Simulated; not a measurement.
**C₂H₅ClGeO: a spread of methods and bases**

Aim: run C₂H₅ClGeO under a spread of inputs, and see what each costs and gives.

Method: the settings change from run to run; program: unnamed code, Gaussian basis.

### 1 The relaxed structure

An earlier PBE0-D4 in a triple-zeta def2 set relaxation fixed the geometry.

SMILES `Cl[C]1([GeH3])CO1`, 10 atoms, charge 0, spin multiplicity 1.

Atoms are counted from 1 here; the program's logs count them from 0.

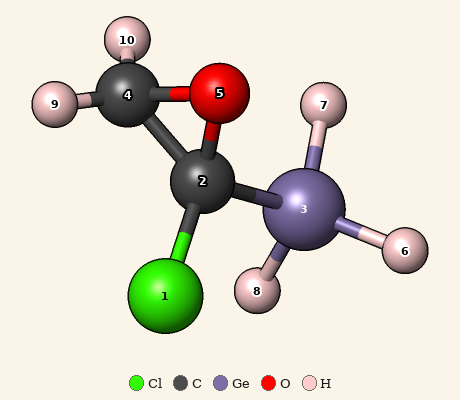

The geometry (chlorine green, carbon dark grey, germanium purple, oxygen red, hydrogen pink); atoms are numbered from 1 in the order of the file.

### 2 rPW86-PBE/6-31G*

Options: multiplicity 3, a point charge of -1.00 e beside it.

Input file in.yaml:

```yaml
crystal:
  periodic: [false, false, false]
  atoms:
    - {symbol: Cl, position_ang: [-1.010869, -1.094840, 1.733151]}
    - {symbol: C, position_ang: [-0.435982, -0.054254, 0.415850]}
    - {symbol: Ge, position_ang: [1.502741, -0.197388, 0.118946]}
    - {symbol: C, position_ang: [-1.402282, 0.298116, -0.621379]}
    - {symbol: O, position_ang: [-1.000327, 1.221772, 0.386031]}
    - {symbol: H, position_ang: [2.221382, 0.303015, 1.375854]}
    - {symbol: H, position_ang: [1.838671, 0.682456, -1.094449]}
    - {symbol: H, position_ang: [1.850656, -1.664139, -0.160113]}
    - {symbol: H, position_ang: [-2.417313, -0.074431, -0.522471]}
    - {symbol: H, position_ang: [-1.063676, 0.528592, -1.628420]}
basis:
  gaussian: {orbitals: "6-31G*", point_charges: [{charge: -1.00, position_ang: [5.108, -0.835, 0.622]}]}
magnetization: {spin_polarized: true, initial_magnetization: 2}
hamiltonian: {xc: {name: rPW86-PBE}}
output: {forces: true}
```

Run with:

```console
> dft run in.yaml --threads 4 --pin off --events-out ev --progress --plain --max-ram 10444MiB
```

What it wrote:

```text
Functional definition: rPW86-PBE
  name "rPW86-PBE"
  cite "Murray, Lee & Langreth, J. Chem. Theory Comput. 5, 2754 (2009) doi:10.1021/ct900365q"
  cite "Perdew, Burke & Ernzerhof, Phys. Rev. Lett. 77, 3865 (1996) doi:10.1103/PhysRevLett.77.3865"
  parent pbe
  exchange = rpw86_x
  correlation = pbe_c
1275 factors; their error is unknown
mean field evaluation 1: about -73256.9267 eV, gradient 4.8e1 eV
mean field evaluation 2: about -73166.6677 eV, gradient 1.4e2 eV
mean field evaluation 4: about -73264.5234 eV, gradient 3.4e1 eV
mean field evaluation 8: about -73268.9629 eV, gradient 7.1e-1 eV
mean field evaluation 16: about -73268.9047 eV, gradient 2.1e-3 eV
mean field evaluation 32: about -73265.9119 eV, gradient 1.3e1 eV
mean field evaluation 64: about -73267.7529 eV, gradient 2.2e0 eV
mean field -73268.90471664 eV, -2692.5825848892 hartree, gradient 1.7e-5 eV, S^2 2.002165; 6 other end points of the search recorded, 0 dependent functions left out
the calculation of the forces begins
reference -73268.90482616 eV, -2692.5825889140 hartree; 38, 36 occupied and 71, 73 virtual orbitals, 1275 factors
Total energy: -73268.90482616 eV, -2692.5825889140 hartree
Atom 0 at    -1.010869    -1.094840     1.733151 Å, force    -2.161535    -4.247836     5.498670 eV/Å
Atom 1 at    -0.435982    -0.054254     0.415850 Å, force     1.019225     2.576232    -3.411114 eV/Å
Atom 2 at     1.502741    -0.197388     0.118946 Å, force     2.090882    -0.220259    -0.606185 eV/Å
Atom 3 at    -1.402282     0.298116    -0.621379 Å, force     0.415183    -0.089000    -1.779208 eV/Å
Atom 4 at    -1.000327     1.221772     0.386031 Å, force    -0.305240     1.833848     0.709224 eV/Å
Atom 5 at     2.221382     0.303015     1.375854 Å, force    -0.131450     0.117205     0.225379 eV/Å
Atom 6 at     1.838671     0.682456    -1.094449 Å, force     0.205052     0.329277    -0.399111 eV/Å
Atom 7 at     1.850656    -1.664139    -0.160113 Å, force    -0.132030    -0.212137    -0.026902 eV/Å
Atom 8 at    -2.417313    -0.074431    -0.522471 Å, force    -0.801449    -0.168154     0.084715 eV/Å
Atom 9 at    -1.063676     0.528592    -1.628420 Å, force     0.063099     0.023003    -0.245184 eV/Å
Dipole moment:     0.599412     0.081759    -0.523050 e Å
```

It took 11 s on 4 threads of Arm Neoverse V1, shared host; peak memory 0.33 GiB.

Largest force 7.277 eV/Å, dipole 3.84 D, ⟨S²⟩ 2.002.

### 3 wB97X-V/def2-TZVPD

Changes to in.yaml since step 2:

```diff
@@ -14,5 +14,4 @@
 basis:
-  gaussian: {orbitals: "6-31G*", point_charges: [{charge: -1.00, position_ang: [5.108, -0.835, 0.622]}]}
-magnetization: {spin_polarized: true, initial_magnetization: 2}
-hamiltonian: {xc: {name: rPW86-PBE}}
+  gaussian: {orbitals: def2-TZVPD}
+hamiltonian: {xc: {name: wB97X-V}}
 output: {forces: true}
```

Launched as before.

What it wrote:

```text
Functional definition: wB97X-V
  name "wB97X-V"
  cite "Mardirossian & Head-Gordon, Phys. Chem. Chem. Phys. 16, 9904 (2014) doi:10.1039/C3CP54374A"
  cite "Becke, J. Chem. Phys. 107, 8554 (1997) doi:10.1063/1.475007"
  cite "Vydrov & Van Voorhis, J. Chem. Phys. 133, 244103 (2010) doi:10.1063/1.3521275"
  parameter omega = 0.3/bohr
  parameter cx = 0.167
  parameter cx1 = 0.603
  parameter cx2 = 1.194
  parameter css0 = 0.556
  parameter css1 = -0.257
  parameter cos0 = 1.219
  parameter cos1 = -1.850
  parameter b = 6.0
  parameter c = 0.01
  exchange = spin_sum(e_x_unif_sr(omega)*poly(b97_u_x, 1 - cx, cx1, cx2)) + cx*exact_x_sr(omega) + exact_x_lr(omega)
  correlation = spin_sum(e_c_pw_same_spin*poly(b97_u_same, css0, css1))
      + integral(e_c_pw_opposite_spin*poly(b97_u_opposite, cos0, cos1)) + vv10(b, c)
1490 factors; their error is unknown
451 factors; integrals over basis functions are off by at most 3.6e-5 eV
mean field evaluation 1: about -73232.8249 eV, gradient 3.9e1 eV
mean field evaluation 2: about -73232.7923 eV, gradient 4.3e1 eV
mean field evaluation 4: about -73235.5485 eV, gradient 2.3e0 eV
mean field evaluation 8: about -73235.5635 eV, gradient 5.6e-2 eV
mean field evaluation 16: about -73235.7203 eV, gradient 6.7e-4 eV
mean field -73235.72027620 eV, -2691.3630791961 hartree, gradient 8.1e-5 eV, S^2 0.000000; 0 other end points of the search recorded, 0 dependent functions left out
the calculation of the forces begins
reference -73235.72027315 eV, -2691.3630790841 hartree; 37, 37 occupied and 222, 222 virtual orbitals, 1490 factors
Total energy: -73235.72027315 eV, -2691.3630790841 hartree
Atom 0 at    -1.010869    -1.094840     1.733151 Å, force    -0.028791    -0.000693     0.025736 eV/Å
Atom 1 at    -0.435982    -0.054254     0.415850 Å, force     0.216673    -0.230765     0.034344 eV/Å
Atom 2 at     1.502741    -0.197388     0.118946 Å, force     0.051110     0.010834    -0.008407 eV/Å
Atom 3 at    -1.402282     0.298116    -0.621379 Å, force    -0.097179    -0.089135    -0.145292 eV/Å
Atom 4 at    -1.000327     1.221772     0.386031 Å, force    -0.051713     0.296903     0.118322 eV/Å
Atom 5 at     2.221382     0.303015     1.375854 Å, force    -0.027675    -0.014385    -0.036745 eV/Å
Atom 6 at     1.838671     0.682456    -1.094449 Å, force    -0.018237    -0.025465     0.037341 eV/Å
Atom 7 at     1.850656    -1.664139    -0.160113 Å, force    -0.016372     0.041411     0.008614 eV/Å
Atom 8 at    -2.417313    -0.074431    -0.522471 Å, force    -0.043432    -0.002951     0.001723 eV/Å
Atom 9 at    -1.063676     0.528592    -1.628420 Å, force     0.015615     0.014246    -0.035636 eV/Å
Dipole moment:     0.124346    -0.102782    -0.430152 e Å
```

It took 15 s on 4 threads of Arm Neoverse V1, shared host; peak memory 1.2 GiB.

Largest force 0.324 eV/Å, dipole 2.21 D.

### 4 r2SCAN/6-31G

This run has coordinates scaled by 1.05, a grid of angular degree 47, D3(BJ) with three-body dispersion.

Input file in.yaml:

```yaml
crystal:
  periodic: [false, false, false]
  atoms:
    - {symbol: Cl, position_ang: [-1.061413, -1.149582, 1.819809]}
    - {symbol: C, position_ang: [-0.457781, -0.056967, 0.436643]}
    - {symbol: Ge, position_ang: [1.577878, -0.207257, 0.124894]}
    - {symbol: C, position_ang: [-1.472396, 0.313022, -0.652448]}
    - {symbol: O, position_ang: [-1.050343, 1.282861, 0.405332]}
    - {symbol: H, position_ang: [2.332451, 0.318166, 1.444646]}
    - {symbol: H, position_ang: [1.930604, 0.716579, -1.149172]}
    - {symbol: H, position_ang: [1.943189, -1.747346, -0.168119]}
    - {symbol: H, position_ang: [-2.538179, -0.078152, -0.548595]}
    - {symbol: H, position_ang: [-1.116859, 0.555022, -1.709841]}
basis:
  gaussian: {orbitals: 6-31G, final_grid: {core_spheres: 20, valence_spheres: 16, degree: 47}}
hamiltonian: {xc: {name: r2SCAN}, dispersion: d3bjatm}
```

Same command.

What it wrote:

```text
Functional definition: r2SCAN
  name "r2SCAN"
  cite "Furness, Kaplan, Ning, Perdew & Sun, J. Phys. Chem. Lett. 11, 8208 (2020) doi:10.1021/acs.jpclett.0c02405"
  cite "Furness, Kaplan, Ning, Perdew & Sun, J. Phys. Chem. Lett. 11, 9248 (2020) doi:10.1021/acs.jpclett.0c03077"
  parent r2scan
  parameter k0 = 0.174
  parameter k1 = 0.065
  parameter a1 = 4.9479
  exchange = r2scan_x(k0 = k0, k1 = k1, a1 = a1)
  correlation = r2scan_c
879 factors; integrals over basis functions are off by at most 3.3e-4 eV
mean field evaluation 1: about -73223.3498 eV, gradient 3.3e1 eV
mean field evaluation 2: about -73214.4813 eV, gradient 7.3e1 eV
mean field evaluation 4: about -73225.6000 eV, gradient 3.7e0 eV
mean field evaluation 8: about -73225.6233 eV, gradient 4.0e-1 eV
mean field evaluation 16: about -73225.6237 eV, gradient 6.9e-5 eV
mean field -73225.62370342 eV, -2690.9920369904 hartree, gradient 6.9e-5 eV, S^2 0.000000; 0 other end points of the search recorded, 0 dependent functions left out
reference -73225.62371414 eV, -2690.9920373843 hartree; 37, 37 occupied and 42, 42 virtual orbitals, 879 factors
Total energy: -73225.68667444 eV, -2690.9943511325 hartree
```

It took 2.1 s on 4 threads of Arm Neoverse V1, shared host.

### 5 B3LYP/aug-cc-pVTZ

This run has atoms shaken by 0.03 Å, D3(BJ) with three-body dispersion, relativity set to none, high accuracy.

Input file in.yaml:

```yaml
crystal:
  periodic: [false, false, false]
  atoms:
    - {symbol: Cl, position_ang: [-1.005344, -1.119183, 1.715389]}
    - {symbol: C, position_ang: [-0.436380, -0.057018, 0.446852]}
    - {symbol: Ge, position_ang: [1.490626, -0.184911, 0.112020]}
    - {symbol: C, position_ang: [-1.377185, 0.300033, -0.580642]}
    - {symbol: O, position_ang: [-0.962581, 1.251980, 0.390386]}
    - {symbol: H, position_ang: [2.214424, 0.323354, 1.374115]}
    - {symbol: H, position_ang: [1.831059, 0.699198, -1.103023]}
    - {symbol: H, position_ang: [1.821424, -1.649817, -0.153284]}
    - {symbol: H, position_ang: [-2.391883, -0.135666, -0.515352]}
    - {symbol: H, position_ang: [-1.094555, 0.551261, -1.670017]}
basis:
  gaussian: {orbitals: aug-cc-pVTZ}
hamiltonian: {xc: {name: B3LYP}, dispersion: d3bjatm, pseudopotentials: {relativity: none}}
accuracy: high
```

Same command.

What it wrote:

```text
Functional definition: B3LYP
  name "B3LYP"
  cite "Stephens, Devlin, Chabalowski & Frisch, J. Phys. Chem. 98, 11623 (1994) doi:10.1021/j100096a001"
  cite "Becke, Phys. Rev. A 38, 3098 (1988) doi:10.1103/PhysRevA.38.3098"
  cite "Lee, Yang & Parr, Phys. Rev. B 37, 785 (1988) doi:10.1103/PhysRevB.37.785"
  cite "Vosko, Wilk & Nusair, Can. J. Phys. 58, 1200 (1980) doi:10.1139/p80-159"
  parameter a0 = 0.2
  parameter ax = 0.72
  parameter ac = 0.81
  exchange = (1 - a0 - ax)*slater_x + ax*b88_x + a0*exact_x
  correlation = (1 - ac)*vwn_rpa_c + ac*lyp_c
5495 factors; integrals over basis functions are off by at most 4.4e-9 eV
mean field evaluation 1: about -73239.9666 eV, gradient 5.6e1 eV
mean field evaluation 2: about -73228.4717 eV, gradient 9.2e1 eV
mean field evaluation 4: about -73246.2781 eV, gradient 8.3e0 eV
mean field evaluation 8: about -73246.5804 eV, gradient 6.9e-1 eV
mean field evaluation 16: about -73246.5813 eV, gradient 1.2e-4 eV
mean field -73246.58129902 eV, -2691.7622144229 hartree, gradient 9.9e-8 eV, S^2 0.000000; 0 other end points of the search recorded, 0 dependent functions left out
reference -73246.58134978 eV, -2691.7622162885 hartree; 37, 37 occupied and 325, 325 virtual orbitals, 5495 factors
Total energy: -73247.00535825 eV, -2691.7777983124 hartree
```

Run time: 47 s. Hardware: 4 threads of Arm Neoverse V1, shared host; peak memory 4.7 GiB.

### 6 wB97M-V/6-31G

This run has unrestricted orbitals.

Input file in.yaml:

```yaml
crystal:
  periodic: [false, false, false]
  atoms:
    - {symbol: Cl, position_ang: [-1.010869, -1.094840, 1.733151]}
    - {symbol: C, position_ang: [-0.435982, -0.054254, 0.415850]}
    - {symbol: Ge, position_ang: [1.502741, -0.197388, 0.118946]}
    - {symbol: C, position_ang: [-1.402282, 0.298116, -0.621379]}
    - {symbol: O, position_ang: [-1.000327, 1.221772, 0.386031]}
    - {symbol: H, position_ang: [2.221382, 0.303015, 1.375854]}
    - {symbol: H, position_ang: [1.838671, 0.682456, -1.094449]}
    - {symbol: H, position_ang: [1.850656, -1.664139, -0.160113]}
    - {symbol: H, position_ang: [-2.417313, -0.074431, -0.522471]}
    - {symbol: H, position_ang: [-1.063676, 0.528592, -1.628420]}
basis:
  gaussian: {orbitals: 6-31G}
magnetization: {spin_polarized: true, initial_magnetization: 0}
hamiltonian: {xc: {name: wB97M-V}}
output: {forces: true}
```

Launched as before.

What it wrote:

```text
Functional definition: wB97M-V
  name "wB97M-V"
  cite "Mardirossian & Head-Gordon, J. Chem. Phys. 144, 214110 (2016) doi:10.1063/1.4952647"
  cite "Becke, J. Chem. Phys. 107, 8554 (1997) doi:10.1063/1.475007"
  cite "Vydrov & Van Voorhis, J. Chem. Phys. 133, 244103 (2010) doi:10.1063/1.3521275"
  # Of w^i u^j: cxij and so on, Table III.
  parameter omega = 0.3/bohr
  parameter cx = 0.15
  parameter cx01 = 1.007
  parameter cx10 = 0.259
  parameter css00 = 0.443
  parameter css04 = -1.437
  parameter css10 = -4.535
  parameter css20 = -3.390
  parameter css43 = 4.278
  parameter cos00 = 1.000
  parameter cos10 = 1.358
  parameter cos20 = 2.924
  parameter cos21 = -8.812
  parameter cos60 = -1.390
  parameter cos61 = 9.142
  parameter b = 6.0
  parameter c = 0.01
  gx(w, u) = 1 - cx + cx01*u + cx10*w
  gss(w, u) = css00 + css04*u^4 + css10*w + css20*w^2 + css43*w^4*u^3
  gos(w, u) = cos00 + cos10*w + (cos20 + cos21*u)*w^2 + (cos60 + cos61*u)*w^6
  exchange = spin_sum(e_x_unif_sr(omega)*gx(b97_w, b97_u_x)) + cx*exact_x_sr(omega) + exact_x_lr(omega)
  correlation = spin_sum(e_c_pw_mod_same_spin*gss(b97_w, b97_u_same))
      + integral(e_c_pw_mod_opposite_spin*gos(b97_w_opposite, b97_u_opposite)) + vv10(b, c)
881 factors; integrals over basis functions are off by at most 4.1e-4 eV
286 factors; integrals over basis functions are off by at most 3.3e-6 eV
mean field evaluation 1: about -73221.9029 eV, gradient 2.2e1 eV
mean field evaluation 2: about -73221.7630 eV, gradient 2.5e1 eV
mean field evaluation 4: about -73223.8667 eV, gradient 1.1e0 eV
mean field evaluation 8: about -73223.9336 eV, gradient 1.3e-2 eV
mean field evaluation 16: about -73223.9336 eV, gradient 7.6e-5 eV
mean field -73223.93356139 eV, -2690.9299254164 hartree, gradient 7.6e-5 eV, S^2 0.000000; 0 other end points of the search recorded, 0 dependent functions left out
the calculation of the forces begins
reference -73223.93360511 eV, -2690.9299270230 hartree; 37, 37 occupied and 42, 42 virtual orbitals, 881 factors
Total energy: -73223.93360511 eV, -2690.9299270230 hartree
Atom 0 at    -1.010869    -1.094840     1.733151 Å, force    -0.482459    -0.923470     1.173248 eV/Å
Atom 1 at    -0.435982    -0.054254     0.415850 Å, force     1.874075    -0.999458    -0.693295 eV/Å
Atom 2 at     1.502741    -0.197388     0.118946 Å, force    -0.140078     0.063499     0.027094 eV/Å
Atom 3 at    -1.402282     0.298116    -0.621379 Å, force    -0.879113    -0.950961    -1.720441 eV/Å
Atom 4 at    -1.000327     1.221772     0.386031 Å, force    -0.167740     2.873712     1.264048 eV/Å
Atom 5 at     2.221382     0.303015     1.375854 Å, force    -0.070240    -0.027128    -0.061793 eV/Å
Atom 6 at     1.838671     0.682456    -1.094449 Å, force    -0.058863    -0.038529     0.049769 eV/Å
Atom 7 at     1.850656    -1.664139    -0.160113 Å, force    -0.041164     0.061912     0.016200 eV/Å
Atom 8 at    -2.417313    -0.074431    -0.522471 Å, force     0.024519     0.006745    -0.087119 eV/Å
Atom 9 at    -1.063676     0.528592    -1.628420 Å, force    -0.058935    -0.066321     0.032288 eV/Å
Dipole moment:     0.158757    -0.161235    -0.505049 e Å
```

It took 8.5 s on 4 threads of Arm Neoverse V1, shared host; peak memory 0.49 GiB.

Largest force 3.144 eV/Å, dipole 2.66 D, ⟨S²⟩ 0.000.

### 7 r2SCAN50/aug-pcseg-2

Changes to in.yaml since step 6:

```diff
@@ -14,5 +14,3 @@
 basis:
-  gaussian: {orbitals: 6-31G}
-magnetization: {spin_polarized: true, initial_magnetization: 0}
-hamiltonian: {xc: {name: wB97M-V}}
-output: {forces: true}
+  gaussian: {orbitals: aug-pcseg-2}
+hamiltonian: {xc: {name: r2SCAN50}}
```

Launched as before.

What it wrote:

```text
Functional definition: r2SCAN50
  name "r2SCAN50"
  cite "Bursch, Neugebauer, Ehlert & Grimme, J. Chem. Phys. 156, 134105 (2022) doi:10.1063/5.0086040"
  cite "Furness, Kaplan, Ning, Perdew & Sun, J. Phys. Chem. Lett. 11, 8208 (2020) doi:10.1021/acs.jpclett.0c02405"
  cite "Furness, Kaplan, Ning, Perdew & Sun, J. Phys. Chem. Lett. 11, 9248 (2020) doi:10.1021/acs.jpclett.0c03077"
  parent r2scan
  parameter a = 0.5
  parameter k0 = 0.174
  parameter k1 = 0.065
  parameter a1 = 4.9479
  exchange = (1 - a)*r2scan_x(k0 = k0, k1 = k1, a1 = a1) + a*exact_x
  correlation = r2scan_c
1877 factors; their error is unknown
mean field evaluation 1: about -73235.3900 eV, gradient 3.7e1 eV
mean field evaluation 2: about -73235.3608 eV, gradient 3.9e1 eV
mean field evaluation 4: about -73238.2952 eV, gradient 2.4e0 eV
mean field evaluation 8: about -73238.3079 eV, gradient 4.5e-2 eV
mean field evaluation 16: about -73239.0210 eV, gradient 1.5e-4 eV
mean field -73239.02101215 eV, -2691.4843790051 hartree, gradient 3.4e-5 eV, S^2 0.000000; 0 other end points of the search recorded, 0 dependent functions left out
reference -73239.02102652 eV, -2691.4843795332 hartree; 37, 37 occupied and 325, 325 virtual orbitals, 1877 factors
Total energy: -73239.02102652 eV, -2691.4843795332 hartree
```

Run time: 14 s. Hardware: 4 threads of Arm Neoverse V1, shared host; peak memory 1.2 GiB.

### 8 wPBEh/STO-3G

Set apart from the defaults: multiplicity 3, coordinates scaled by 0.92, a point charge of 1.00 e beside it.

Input file in.yaml:

```yaml
crystal:
  periodic: [false, false, false]
  atoms:
    - {symbol: Cl, position_ang: [-0.930000, -1.007253, 1.594499]}
    - {symbol: C, position_ang: [-0.401104, -0.049914, 0.382582]}
    - {symbol: Ge, position_ang: [1.382522, -0.181597, 0.109431]}
    - {symbol: C, position_ang: [-1.290099, 0.274267, -0.571669]}
    - {symbol: O, position_ang: [-0.920301, 1.124030, 0.355148]}
    - {symbol: H, position_ang: [2.043671, 0.278774, 1.265785]}
    - {symbol: H, position_ang: [1.691577, 0.627860, -1.006893]}
    - {symbol: H, position_ang: [1.702604, -1.531008, -0.147304]}
    - {symbol: H, position_ang: [-2.223928, -0.068476, -0.480674]}
    - {symbol: H, position_ang: [-0.978582, 0.486305, -1.498146]}
basis:
  gaussian: {orbitals: STO-3G, point_charges: [{charge: 1.00, position_ang: [5.188, -0.054, 0.269]}]}
magnetization: {spin_polarized: true, initial_magnetization: 2}
hamiltonian: {xc: {name: wPBEh}}
```

Launched as before.

What it wrote:

```text
Functional definition: wPBEh
  name "wPBEh"
  cite "Heyd, Scuseria & Ernzerhof, J. Chem. Phys. 118, 8207 (2003) doi:10.1063/1.1564060"
  cite "Krukau, Vydrov, Izmaylov & Scuseria, J. Chem. Phys. 125, 224106 (2006) doi:10.1063/1.2404663"
  cite "Heyd & Scuseria, J. Chem. Phys. 120, 7274 (2004) doi:10.1063/1.1668634"
  cite "Ernzerhof & Perdew, J. Chem. Phys. 109, 3313 (1998) doi:10.1063/1.476928"
  cite "Perdew, Burke & Ernzerhof, Phys. Rev. Lett. 77, 3865 (1996) doi:10.1103/PhysRevLett.77.3865"
  parent pbe
  parameter a = 0.25
  parameter omega = 0.11/bohr
  exchange = wpbe_x - a*pbe_x_sr(omega) + a*exact_x_sr(omega)
  correlation = pbe_c
572 factors; integrals over basis functions are off by at most 3.0e-5 eV
76 factors; integrals over basis functions are off by at most 2.3e-7 eV
mean field evaluation 1: about -72349.2192 eV, gradient 6.1e1 eV
mean field evaluation 2: about -72350.0054 eV, gradient 4.8e1 eV
mean field evaluation 4: about -72369.0243 eV, gradient 2.2e1 eV
mean field evaluation 8: about -72375.3018 eV, gradient 4.7e-1 eV
mean field evaluation 16: about -72375.3249 eV, gradient 4.4e-3 eV
mean field evaluation 32: about -72373.4979 eV, gradient 1.2e1 eV
mean field -72375.32486973 eV, -2659.7441312052 hartree, gradient 2.8e-6 eV, S^2 2.001843; 7 other end points of the search recorded, 0 dependent functions left out
reference -72375.32489010 eV, -2659.7441319541 hartree; 38, 36 occupied and 9, 11 virtual orbitals, 572 factors
Total energy: -72375.32489010 eV, -2659.7441319541 hartree
```

Wall time 3.1 s (4 threads of Arm Neoverse V1, shared host).

⟨S²⟩ 2.002.

(Part 1 of 2 ends here.)
